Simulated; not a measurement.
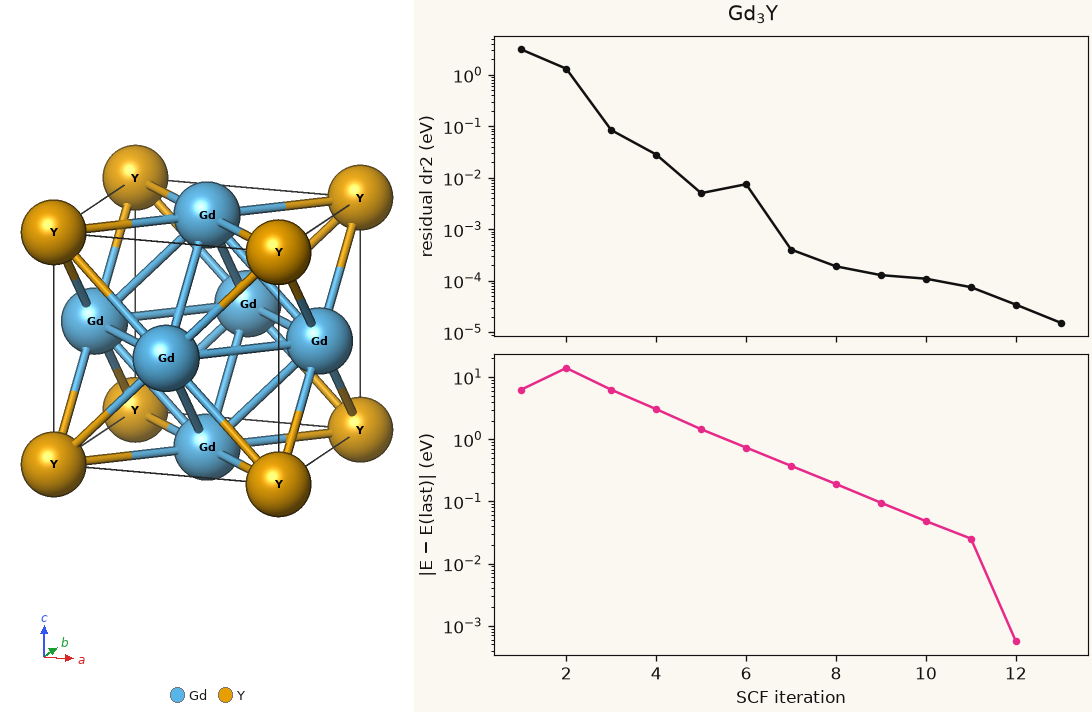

Beside the plot: the structure in its conventional cell.

The plot shows the SCF iterations of a calculation: density residual dr2, distance of the Harris–Foulkes energy from its last value.

Program: an electronic-structure code.

```
crystal:
  lattice:
    - [5.1799436993, 0.0, 0.0]
    - [0.0, 5.1799436993, 0.0]
    - [0.0, 0.0, 5.1799436993]
  atoms:
    - { symbol: Gd, position: [0.0, 0.5, 0.5], spin: 8.13, spin_axis: [1.0, 0.0, 0.0] }
    - { symbol: Gd, position: [0.5, 0.0, 0.5], spin: 8.13, spin_axis: [1.0, 0.0, 0.0] }
    - { symbol: Gd, position: [0.5, 0.5, 0.0], spin: 8.13, spin_axis: [1.0, 0.0, 0.0] }
    - { symbol: "Y", position: [0.0, 0.0, 0.0] }
basis:
  ecutwfc: 420
  ecutrho_ratio: 4
kpoints:
  mp_grid: { grid: [6, 6, 6] }
hamiltonian:
  xc: lda
  hubbard: { sites: [{ species: Gd, l: f, u_eff: 7.0 }] }
scf:
  occupations: { method: gaussian, width: 0.05 }
  lower_state_search: "off"
output:
  forces: true
  stress: false
  eigenvalues: true
  populations: true
  hubbard: { sites: [{ species: Gd, l: f }] }
magnetization:
  noncollinear: true
  spin_orbit: false
  spin_spiral: { q: [0.0, 0.375, 0.0] }
```

Run as:
```bash
dft run input.yaml --threads 4 --pin off --max-ram 9216MiB --backend cpu --events-out ev --progress --plain --runs-dir out
```

Q: How did this run end?

A: It did not finish: the time limit cut it off after 13 iterations. The residual is still falling at the last step (down to 1.5 × 10⁻⁵). The program keeps the magnetisation out of the quasi-Newton mixer until iteration 10 and then restarts the mixer with it.

Time and hardware: the LDA+U single point behind this (4 atoms in its input) was stopped at its time limit after 78 s of wall time on 4 threads of AMD EPYC 9R45 (Zen 5), with a peak memory of 6.2 GiB. The host was shared with other jobs. The program was a development build.
